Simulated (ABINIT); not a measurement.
BN (Qingsongite), treated twice.

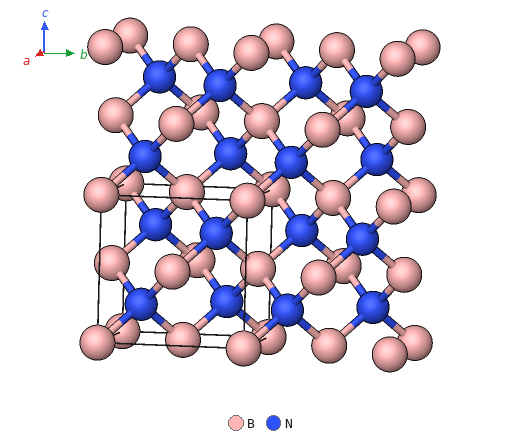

The structure (boron pink, nitrogen blue). Bonds to atoms that aren't drawn are left out. 1×2×2 conventional cells are drawn. Some periodic images of atoms are drawn too.

Symmetry: F-43m, No. 216, cubic system. The conventional cell has a = 3.615 Å, b = 3.615 Å, c = 3.615 Å, α = 90.00°, β = 90.00°, γ = 90.00°. B has 4 N at 1.57 Å nearest. Nearest to N lie 4 B at 1.57 Å. Farther neighbours and most contacts between anions are not listed.

```
B N
1.0
     0.00000    1.80750    1.80750
     1.80750    0.00000    1.80750
     1.80750    1.80750    0.00000
B N
1 1
Direct
  0.00000 0.00000 0.00000
  0.25000 0.25000 0.25000
```

The cell and positions come from the Crystallography Open Database and are kept as given unless a step says otherwise.

The first (ABINIT, G0W0 on PBE, norm-conserving files, 6×6×6 mesh, 91 bands, screening to 261.2 eV, Godby-Needs plasmon pole) moved the gap on the mesh from 4.53 eV to 6.04 eV.

Q: What gap does the second give (ABINIT, evGW0 on PBE, norm-conserving files, 6×6×6 mesh, 91 bands, screening to 261.2 eV, Godby-Needs plasmon pole, carried to self-consistency)?

6.25 eV, that is +0.22 eV from the first. Updating the levels in G widens the gap a little.

The 6×6×6 mesh is coarse for this cell, which bears on the long-range parts of exchange and screening.

Wall times in the study that this comes from, which may hold more runs than are used here (ABINIT, PBE, BN, 2 atoms, cutoff 36 Ha), all on 4 MPI ranks of Arm Neoverse V1, shared host:

| run | k-mesh | bands | screening cutoff | frequencies | runs | wall time |
| --- | --- | --- | --- | --- | --- | --- |
| SCF | 10×10×10 | – | – | – | 1 | 5 s |
| states at fixed density | 6×6×6 | 99 | – | – | 1 | 5.2 s |
| screening | 6×6×6 | 91 | 9.6 Ha | plasmon pole | 1 | 15 s |
| G0W0 self-energy | 6×6×6 | 91 | 9.6 Ha | plasmon pole | 1 | 5.2 s |
| evGW0 self-energy, one cycle | 6×6×6 | 91 | 9.6 Ha | plasmon pole | 3 | 2.5 min each |

Each time is that of one step. Some steps read the files of earlier runs, which need not all be listed here.

[Paths, hosts, dates, memory and timing lines, banners, echoed tables and standing remarks are left out of the program output.]

[Logs are printed without paths, hosts, clocks, repeated set-up lines and the standing remarks that a program may print on its own settings, such as how far it seeks lower states.]

[Runs of the session that timed out or met a known fault of the program may be left out.]

[Hosts, paths, dates, database ids (printed as entryN), source tags and the programs' standing remarks are cut or masked in the printed files.]

[G0W0 gaps are taken among the corrected bands and points alone; a level outside them can change the order at an edge.]

[Where the unnamed code stands beside ABINIT at settings called matched, ABINIT's density can come from a denser mesh and the files from another edition; pairs whose starting gaps differed by over 0.03 eV were left out, so agreement reads better than it is.]
